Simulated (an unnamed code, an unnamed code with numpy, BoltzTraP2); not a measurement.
# Band extrema and thermoelectric coefficients of VO2F, part 3 of 4

Wanted: the gap, valleys, effective masses and constant-relaxation-time transport of VO2F.

unnamed code; DFT PBEsol, scalar-relativistic, plane waves, PAW.

So far, gap on the ground-state mesh (eV): step 2 (a first look on a coarse mesh) 2.38; step 3 (rough relaxation) 2.63; step 4 (relaxation) 2.60; step 5 (tighter thresholds) 2.60.

## (9) Effective masses

Central differences along 13 directions give the curvature at each extremum. Two step lengths are used, which the caption names.

Contents of input.yaml:

```yaml
crystal:
  lattice:
    - [5.6726371551, -1.5621403077, -0.2049608502]
    - [5.6726371551, 1.5621403077, -0.2049608502]
    - [-1.7034843191, 0.0, 3.857870412]
  atoms:
    - { symbol: V, position: [0.0121129228, 0.0121129228, 0.03884557] }
    - { symbol: O, position: [0.0106002526, 0.0106002526, 0.4129466245] }
    - { symbol: O, position: [0.5828204921, 0.5828204921, 1.0168619604] }
    - { symbol: F, position: [0.8477293326, 0.8477293326, 0.749154845] }
kpoints:
  mp_grid: { grid: [8, 8, 6] }
hamiltonian:
  xc: pbesol
scf:
  occupations: { method: gaussian, width: 0.01 }
  n_extra_bands: 10
output:
  eigenvalues: true
  eigenstates:
    kpoints:
      - [0.0, -0.5, 0.0]
      - [0.007222626, -0.492777374, -0.002168944]
      - [-0.001988979, -0.498011021, 0.0]
      - [-0.000260964, -0.500260964, 0.004911993]
      - [0.003700747, -0.493486412, -0.001533675]
      - [0.006513588, -0.496299253, -0.001533675]
      - [0.004922638, -0.495077362, 0.001939629]
      - [0.005291697, -0.494708303, -0.005006978]
      [... 151 more points cut here ...]
checkpoint:
  read: start.run
  write: ck
  compress: false
  write_wavefunctions: false
  write_every: 100000
```

On the command line:

```
$ dft run input.yaml --threads 2 --pin off --max-ram 5120MiB --backend cpu --events-out ev --progress --plain --runs-dir out
```

Numbers of over 12 decimals in the logs are rounded to 6 here.

The program printed:

```text
[...]
Crystal: 4 atoms, lattice volume = 67.282 Å³
Basis set: ecut = 420 eV, 1305 PW (Γ)
Bands: 26, of which v1, the nominal top of the filled ones, is band 16 counted from 1 (15 counted from 0)
Symmetry: 2 space group operations
[...]
k-points: 114 of 384 (time reversal used)
[...]
SCF iter   2: F=-4809.140019 eV  HF=-4809.140019 eV  |F-HF|=6.20e-10  |Δ(HF+E_count)|=   6.29e-9  Δρ=8.47e-7  dr2=3.79e-10  ethr=2.03e-12  ⟨swp⟩=4.6  Hψ=8599  notcnv=0
SCF 1 converged in 2 iterations: F = -4809.140019 eV  dr2 = 3.79e-10
[...]
SCF converged after 2 iterations
Free energy (F): -4809.140019 eV
[...]
Internal energy: -4809.140019 eV  (E = F + TS)
E sigma→0 (E₀):  -4809.140019 eV
Fermi energy:    1.864645 eV
[...]
--- Band table (eV; the first three rows and the last of 114) ---
  k-point 0: bands = [... 12 lower, -1.5850, -1.0779, -0.5261, -0.4823, 3.6198, 4.2251, 5.7935, 6.3737, ... 6 higher]
  k-point 1: bands = [... 12 lower, -1.8363, -0.8848, -0.5229, -0.1933, 3.7099, 4.2656, 5.8188, 6.5330, ... 6 higher]
  k-point 2: bands = [... 12 lower, -1.8840, -0.7645, -0.5189, 0.1336, 3.8928, 4.3418, 5.9009, 6.5321, ... 6 higher]
  k-point 113: bands = [... 12 lower, -1.9116, -0.8242, -0.5001, 0.2272, 3.9895, 4.4375, 5.8277, 6.5097, ... 6 higher]
```

Wall time 7 s (2 threads of Intel Xeon 6975P-C (Granite Rapids), shared host); peak memory 0.51 GiB; 14 s of CPU time.

Numbers from this step:

```yaml
gap: 2.602 eV
least_direct_gap_at_the_extrema: 3.448 eV
```

Principal masses from central differences at 0.008 and 0.03 1/Å; none where several bands meet, where no mass tensor could be fitted or where the gap at the point is too small for a parabola. Band extrema:

| band | point | k1 | k2 | k3 | valleys in the zone | degeneracy | E - E_VBM (eV) | direct gap there (eV) | m1 (m_e) | m2 (m_e) | m3 (m_e) | DOS mass of one valley (m_e) | conductivity mass (m_e) | non-parabolicity (1/eV) |
| --- | --- | --- | --- | --- | --- | --- | --- | --- | --- | --- | --- | --- | --- | --- |
| conduction | V | 0 | -0.5 | 0 | 2 | 1 | 2.602 | 3.495 | 0.647 | 2.68 | 48.8 | 4.39 | 1.55 | - |
| conduction | Y_2 | -0.5 | -0.5 | 0 | 1 | 1 | 3.053 | 3.982 | - | - | - | - | - | - |
| valence | (0.12,-0.12,-0.5) | 0.1192 | -0.1192 | -0.5 | 2 | 1 | 0 | 3.448 | - | - | - | - | - | - |

Cartesian directions of the cell. Directional masses, by row:

| band | point | branch from the edge | offset from the edge (eV) | m along 100 (m_e) | m along 010 (m_e) | m along 001 (m_e) | m along 110 (m_e) | m along 101 (m_e) | m along 011 (m_e) | m along 111 (m_e) |
| --- | --- | --- | --- | --- | --- | --- | --- | --- | --- | --- |
| conduction | V | 1 | 0 | 13.4 | 0.649 | 3.11 | 1.35 | 13.7 | 1.08 | 1.95 |
| conduction | Y_2 | 1 | 0 | 15.3 | 4.33 | 2.79 | 6.54 | 17.8 | 3.37 | 8.34 |
| valence | (0.12,-0.12,-0.5) | 1 | 0 | 7.78 | 1.84 | 1.57 | 2.97 | 8.74 | 1.7 | 3.9 |

The refined gap is 2.602 eV, within a few meV of the value on the ground-state mesh.

## (10) Transport from the interpolated bands

Boltzmann transport with one relaxation time: doping only moves the chemical potential, and τ drops out of the Seebeck and Hall coefficients.

This step: DFT PBEsol, scalar-relativistic, plane waves, PAW (unnamed code with numpy post-processing).

This step gave:

```
hole density-of-states mass at 300 K     : 8.29 m_e, all valleys
electron density-of-states mass at 300 K : 5.22 m_e, all valleys; rough where light
gap used                                 : 2.602 eV
```

Rigid bands, constant relaxation time; rows that the mesh does not resolve are left out. Transport, by row, the first 40 of 48 rows:

| T (K) | doping (cm^-3, + holes) | mu - E_VBM (eV) | S x (uV/K) | S y (uV/K) | S z (uV/K) | sigma/tau x (1/(Ω m s)) | sigma/tau y (1/(Ω m s)) | sigma/tau z (1/(Ω m s)) | kappa_e/tau x (W/(m K s)) | kappa_e/tau y (W/(m K s)) | kappa_e/tau z (W/(m K s)) | S² sigma/tau x (W/(m K² s)) | S² sigma/tau y (W/(m K² s)) | S² sigma/tau z (W/(m K² s)) | R_H, B along z (cm³/C) | Lorenz number (1e-8 V²/K²) | conductivity mass (m_e) | minority/majority carriers | mean S with tau ~ 1/DOS (uV/K) |
| --- | --- | --- | --- | --- | --- | --- | --- | --- | --- | --- | --- | --- | --- | --- | --- | --- | --- | --- | --- |
| 300 | -1.00e21 | 2.678 | -82.3 | -92.3 | -73.7 | 1.11e18 | 3.54e19 | 5.46e18 | 5.77e12 | 2.15e14 | 2.82e13 | 7.52e9 | 3.01e11 | 2.97e10 | -0.00611 | 1.98 | 2.02 | 6.20e-46 | -70.1 |
| 300 | -3.00e20 | 2.615 | -169.3 | -182 | -165.1 | 3.94e17 | 1.11e19 | 1.94e18 | 1.69e12 | 5.65e13 | 8.29e12 | 1.13e10 | 3.67e11 | 5.29e10 | -0.0203 | 1.65 | 1.89 | 2.40e-44 | -163.5 |
| 300 | -1.00e20 | 2.578 | -259.5 | -274.3 | -257.2 | 1.37e17 | 3.73e18 | 6.75e17 | 5.44e11 | 1.78e13 | 2.67e12 | 9.22e9 | 2.80e11 | 4.47e10 | -0.0609 | 1.54 | 1.86 | 2.90e-43 | -256.3 |
| 300 | -3.00e19 | 2.544 | -361.7 | -377.5 | -360.3 | 4.17e16 | 1.12e18 | 2.05e17 | 1.61e11 | 5.21e12 | 7.87e11 | 5.46e9 | 1.60e11 | 2.67e10 | -0.203 | 1.5 | 1.85 | 3.60e-42 | -359.5 |
| 300 | -1.00e19 | 2.515 | -456 | -472 | -454.8 | 1.40e16 | 3.74e17 | 6.88e16 | 5.33e10 | 1.73e12 | 2.61e11 | 2.90e9 | 8.34e10 | 1.42e10 | -0.609 | 1.49 | 1.85 | 3.40e-41 | -454 |
| 300 | -3.00e18 | 2.483 | -559.6 | -575.7 | -558.4 | 4.19e15 | 1.12e17 | 2.06e16 | 1.60e10 | 5.16e11 | 7.82e10 | 1.31e9 | 3.72e10 | 6.44e9 | -2.03 | 1.48 | 1.85 | 3.80e-40 | -557.7 |
| 300 | -1.00e18 | 2.455 | -654.2 | -670.3 | -653.1 | 1.40e15 | 3.75e16 | 6.89e15 | 5.32e9 | 1.72e11 | 2.60e10 | 5.98e8 | 1.68e10 | 2.94e9 | -6.09 | 1.48 | 1.85 | 3.40e-39 | -652.3 |
| 300 | -1.00e17 | 2.396 | -852.6 | -868.8 | -851.5 | 1.40e14 | 3.75e15 | 6.89e14 | 5.31e8 | 1.72e10 | 2.60e9 | 1.02e8 | 2.83e9 | 4.99e8 | -60.9 | 1.48 | 1.85 | 3.40e-37 | -850.8 |
| 300 | 1.00e17 | 0.2248 | 894.7 | 927.2 | 916.4 | 3.46e14 | 1.26e15 | 1.77e15 | 1.63e9 | 4.93e9 | 8.35e9 | 2.77e8 | 1.08e9 | 1.48e9 | 60.9 | 1.47 | 2.51 | 3.40e-37 | 921.4 |
| 300 | 1.00e18 | 0.1653 | 696.2 | 728.8 | 718 | 3.46e15 | 1.26e16 | 1.77e16 | 1.63e10 | 4.93e10 | 8.35e10 | 1.68e9 | 6.69e9 | 9.11e9 | 6.09 | 1.47 | 2.51 | 3.40e-39 | 723 |
| 300 | 3.00e18 | 0.1369 | 601.6 | 634.1 | 623.4 | 1.04e16 | 3.78e16 | 5.30e16 | 4.90e10 | 1.48e11 | 2.51e11 | 3.75e9 | 1.52e10 | 2.06e10 | 2.03 | 1.47 | 2.51 | 3.80e-40 | 628.3 |
| 300 | 1.00e19 | 0.1056 | 498 | 530.4 | 519.7 | 3.46e16 | 1.26e17 | 1.77e17 | 1.64e11 | 4.93e11 | 8.36e11 | 8.57e9 | 3.54e10 | 4.77e10 | 0.609 | 1.48 | 2.51 | 3.40e-41 | 524.6 |
| 300 | 3.00e19 | 0.0768 | 403.6 | 435.7 | 425.2 | 1.04e17 | 3.78e17 | 5.30e17 | 4.92e11 | 1.48e12 | 2.52e12 | 1.69e10 | 7.17e10 | 9.58e10 | 0.203 | 1.48 | 2.51 | 3.70e-42 | 430 |
| 300 | 1.00e20 | 0.0444 | 300.9 | 331.9 | 322 | 3.46e17 | 1.25e18 | 1.77e18 | 1.66e12 | 4.98e12 | 8.48e12 | 3.13e10 | 1.38e11 | 1.83e11 | 0.0608 | 1.5 | 2.51 | 3.20e-43 | 326.5 |
| 300 | 3.00e20 | 0.0123 | 209.5 | 237.4 | 229.1 | 1.04e18 | 3.72e18 | 5.29e18 | 5.13e12 | 1.53e13 | 2.62e13 | 4.54e10 | 2.10e11 | 2.78e11 | 0.0202 | 1.55 | 2.52 | 3.10e-44 | 232.5 |
| 300 | 1.00e21 | -0.0326 | 120.1 | 135.1 | 134.1 | 3.43e18 | 1.18e19 | 1.76e19 | 1.88e13 | 5.40e13 | 9.59e13 | 4.95e10 | 2.16e11 | 3.16e11 | 0.006 | 1.71 | 2.57 | 1.60e-45 | 131.7 |
| 600 | -1.00e21 | 2.657 | -135.2 | -160 | -120 | 8.83e17 | 3.36e19 | 4.32e18 | 6.47e12 | 3.94e14 | 3.13e13 | 1.61e10 | 8.60e11 | 6.23e10 | -0.00622 | 1.85 | 2.18 | 6.70e-23 | -118.9 |
| 600 | -3.00e20 | 2.571 | -233.5 | -255.3 | -221.4 | 3.08e17 | 1.04e19 | 1.51e18 | 1.97e12 | 1.10e14 | 9.56e12 | 1.68e10 | 6.78e11 | 7.40e10 | -0.0207 | 1.66 | 2.07 | 1.20e-21 | -219.4 |
| 600 | -1.00e20 | 2.507 | -326.6 | -348 | -315.6 | 1.07e17 | 3.50e18 | 5.24e17 | 6.56e11 | 3.59e13 | 3.18e12 | 1.14e10 | 4.24e11 | 5.21e10 | -0.0621 | 1.6 | 2.05 | 1.20e-20 | -313.6 |
| 600 | -3.00e19 | 2.442 | -429.9 | -451.2 | -419.2 | 3.24e16 | 1.05e18 | 1.59e17 | 1.96e11 | 1.07e13 | 9.53e11 | 5.99e9 | 2.14e11 | 2.80e10 | -0.207 | 1.58 | 2.04 | 1.40e-19 | -417.2 |
| 600 | -1.00e19 | 2.385 | -524.4 | -545.7 | -513.8 | 1.08e16 | 3.51e17 | 5.33e16 | 6.54e10 | 3.55e12 | 3.17e11 | 2.98e9 | 1.05e11 | 1.41e10 | -0.621 | 1.58 | 2.03 | 1.30e-18 | -511.9 |
| 600 | -3.00e18 | 2.322 | -628.1 | -649.3 | -617.6 | 3.26e15 | 1.06e17 | 1.60e16 | 1.96e10 | 1.06e12 | 9.52e10 | 1.28e9 | 4.45e10 | 6.10e9 | -2.07 | 1.57 | 2.03 | 1.40e-17 | -615.6 |
| 600 | -1.00e18 | 2.265 | -722.8 | -744 | -712.2 | 1.09e15 | 3.52e16 | 5.34e15 | 6.54e9 | 3.54e11 | 3.17e10 | 5.67e8 | 1.95e10 | 2.71e9 | -6.21 | 1.57 | 2.03 | 1.30e-16 | -710.3 |
| 600 | -1.00e17 | 2.146 | -921.2 | -942.4 | -910.7 | 1.09e14 | 3.52e15 | 5.34e14 | 6.54e8 | 3.54e10 | 3.17e9 | 92200000 | 3.12e9 | 4.43e8 | -62.1 | 1.57 | 2.03 | 1.30e-14 | -908.7 |
| 600 | 1.00e17 | 0.4931 | 978 | 978.4 | 990.8 | 3.38e14 | 1.05e15 | 1.73e15 | 3.02e9 | 6.49e9 | 1.54e10 | 3.24e8 | 1.00e9 | 1.70e9 | 59.3 | 1.33 | 2.71 | 1.30e-14 | 985.7 |
| 600 | 1.00e18 | 0.3741 | 779.6 | 780 | 792.4 | 3.38e15 | 1.05e16 | 1.73e16 | 3.02e10 | 6.49e10 | 1.54e11 | 2.06e9 | 6.37e9 | 1.09e10 | 5.93 | 1.33 | 2.71 | 1.30e-16 | 787.3 |
| 600 | 3.00e18 | 0.3172 | 685 | 685.3 | 697.8 | 1.02e16 | 3.14e16 | 5.19e16 | 9.06e10 | 1.95e11 | 4.63e11 | 4.76e9 | 1.48e10 | 2.53e10 | 1.98 | 1.33 | 2.71 | 1.40e-17 | 692.6 |
| 600 | 1.00e19 | 0.2549 | 581.3 | 581.5 | 594.1 | 3.38e16 | 1.05e17 | 1.73e17 | 3.02e11 | 6.49e11 | 1.54e12 | 1.14e10 | 3.54e10 | 6.11e10 | 0.593 | 1.33 | 2.71 | 1.30e-18 | 588.9 |
| 600 | 3.00e19 | 0.1977 | 486.8 | 486.8 | 499.5 | 1.02e17 | 3.14e17 | 5.19e17 | 9.07e11 | 1.95e12 | 4.64e12 | 2.41e10 | 7.44e10 | 1.30e11 | 0.198 | 1.34 | 2.71 | 1.40e-19 | 494.3 |
| 600 | 1.00e20 | 0.1344 | 383.8 | 383 | 396.1 | 3.38e17 | 1.04e18 | 1.73e18 | 3.03e12 | 6.51e12 | 1.55e13 | 4.98e10 | 1.53e11 | 2.71e11 | 0.0593 | 1.34 | 2.72 | 1.30e-20 | 390.7 |
| 600 | 3.00e20 | 0.0743 | 291.1 | 288 | 302.6 | 1.01e18 | 3.08e18 | 5.18e18 | 9.20e12 | 1.96e13 | 4.70e13 | 8.58e10 | 2.56e11 | 4.75e11 | 0.0197 | 1.36 | 2.73 | 1.30e-21 | 296.6 |
| 600 | 1.00e21 | 4.00e-4 | 194.4 | 183.6 | 203.1 | 3.36e18 | 9.79e18 | 1.72e19 | 3.17e13 | 6.61e13 | 1.62e14 | 1.27e11 | 3.30e11 | 7.09e11 | 0.00586 | 1.43 | 2.79 | 9.40e-23 | 195.4 |
| 900 | -1.00e21 | 2.619 | -171.1 | -208.1 | -156.3 | 6.89e17 | 3.18e19 | 3.36e18 | 8.01e12 | 5.13e14 | 3.90e13 | 2.02e10 | 1.38e12 | 8.21e10 | -0.00628 | 1.74 | 2.36 | 4.80e-15 | -155.2 |
| 900 | -3.00e20 | 2.507 | -271.8 | -305.8 | -257.8 | 2.36e17 | 9.78e18 | 1.15e18 | 2.35e12 | 1.52e14 | 1.15e13 | 1.74e10 | 9.15e11 | 7.66e10 | -0.021 | 1.65 | 2.27 | 6.90e-14 | -256.3 |
| 900 | -1.00e20 | 2.416 | -365.6 | -398.8 | -352.1 | 8.15e16 | 3.28e18 | 3.99e17 | 7.79e11 | 5.02e13 | 3.79e12 | 1.09e10 | 5.23e11 | 4.94e10 | -0.0631 | 1.62 | 2.25 | 6.60e-13 | -350.4 |
| 900 | -3.00e19 | 2.32 | -469.1 | -502 | -455.7 | 2.48e16 | 9.88e17 | 1.21e17 | 2.33e11 | 1.50e13 | 1.13e12 | 5.45e9 | 2.49e11 | 2.52e10 | -0.21 | 1.61 | 2.24 | 7.60e-12 | -454 |
| 900 | -1.00e19 | 2.235 | -563.7 | -596.5 | -550.3 | 8.28e15 | 3.30e17 | 4.05e16 | 7.77e10 | 5.01e12 | 3.78e11 | 2.63e9 | 1.17e11 | 1.23e10 | -0.631 | 1.6 | 2.23 | 6.90e-11 | -548.6 |
| 900 | -3.00e18 | 2.141 | -667.4 | -700.2 | -654.1 | 2.49e15 | 9.89e16 | 1.22e16 | 2.33e10 | 1.50e12 | 1.13e11 | 1.11e9 | 4.85e10 | 5.21e9 | -2.1 | 1.6 | 2.23 | 7.60e-10 | -652.4 |
| 900 | -1.00e18 | 2.056 | -762.1 | -794.9 | -748.7 | 8.29e14 | 3.30e16 | 4.06e15 | 7.77e9 | 5.00e11 | 3.78e10 | 4.82e8 | 2.08e10 | 2.28e9 | -6.31 | 1.6 | 2.23 | 6.90e-9 | -747 |
| 900 | -1.00e17 | 1.877 | -960.5 | -993.3 | -947.1 | 8.29e13 | 3.30e15 | 4.06e14 | 7.79e8 | 5.00e10 | 3.79e9 | 76500000 | 3.25e9 | 3.64e8 | -63.1 | 1.6 | 2.23 | 6.90e-7 | -945.5 |

Mean of the diagonal. Table of Seebeck coefficient by p-type doping:

| p-type doping (cm^-3) | 300 K (μV/K) | 600 K (μV/K) | 900 K (μV/K) |
| --- | --- | --- | --- |
| 1.0e17 | 913 | 982 | 1022 |
| 1.0e18 | 714 | 784 | 823 |
| 3.0e18 | 620 | 689 | 729 |
| 1.0e19 | 516 | 586 | 625 |
| 3.0e19 | 422 | 491 | 530 |
| 1.0e20 | 318 | 388 | 427 |
| 3.0e20 | 225 | 294 | 333 |
| 1.0e21 | 130 | 194 | 231 |

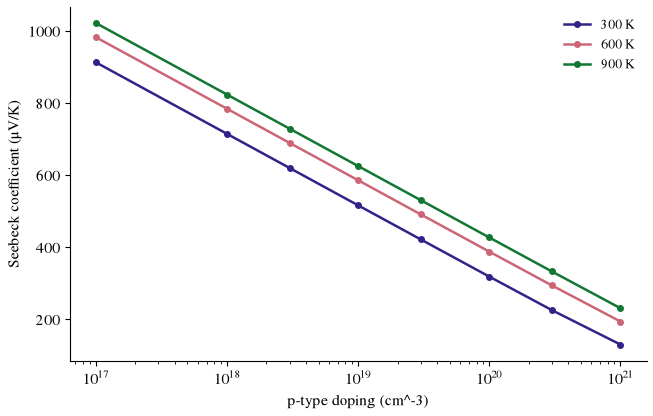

Seebeck coefficient against p-type doping.

The density of states has structure finer than the step of the table below, so its rows give means over 0.25 eV, whole bins alone (the curve runs from -1.5 to 4.1 eV). Peaks (eV: height): -1.280: 6.92, -1.100: 9.65, -0.160: 3.08, 3.180: 5.7, 3.420: 6.42, 3.640: 5.26.

Density of states against energy, zero at the valence-band maximum; means over each step:

| energy (eV) | density of states (states/eV/cell) |
| --- | --- |
| -1.25 | 6.15 |
| -1.00 | 4.32 |
| -0.75 | 1.91 |
| -0.50 | 1.71 |
| -0.25 | 2.38 |
| 0.00 | 0.971 |
| 0.25 | 0 |
| 0.50 | 0 |
| 0.75 | 0 |
| 1.00 | 0 |
| 1.25 | 0 |
| 1.50 | 0 |
| 1.75 | 0 |
| 2.00 | 0 |
| 2.25 | 0 |
| 2.50 | 0.0656 |
| 2.75 | 1.30 |
| 3.00 | 3.12 |
| 3.25 | 4.55 |
| 3.50 | 4.03 |
| 3.75 | 2.92 |

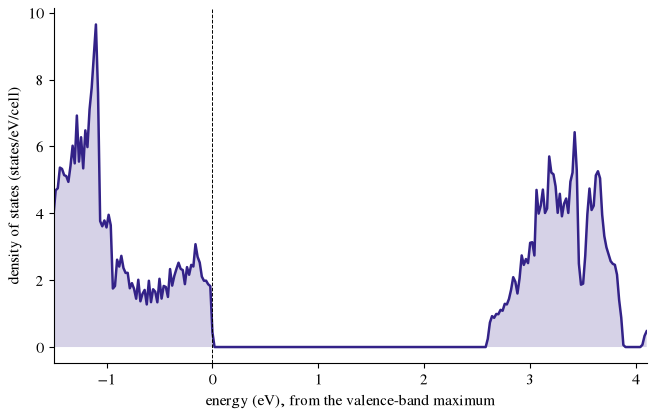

Density of states against energy.

Settings: bands on 10×10×8 points, 1249 star functions (5 a point), sums on 63×63×50; no shift of the gap.

The thermal density-of-states mass of electrons, 5.2 mₑ, differs from 7.0 mₑ from the curvature and the valley count: the parabola holds only over less than kT, as along a flat, narrow band, or the sum near the edge is coarse.

[end of part 3 of 4]

[Launcher and loader lines and one remark on files are left out of these logs.]

[Logs are printed without paths, hosts, clocks, repeated set-up lines and the standing remarks that a program may print on its own settings, such as how far it seeks lower states.]

[Hosts, paths, dates, database ids (printed as entryN), source tags and the programs' standing remarks are cut or masked in the printed files.]
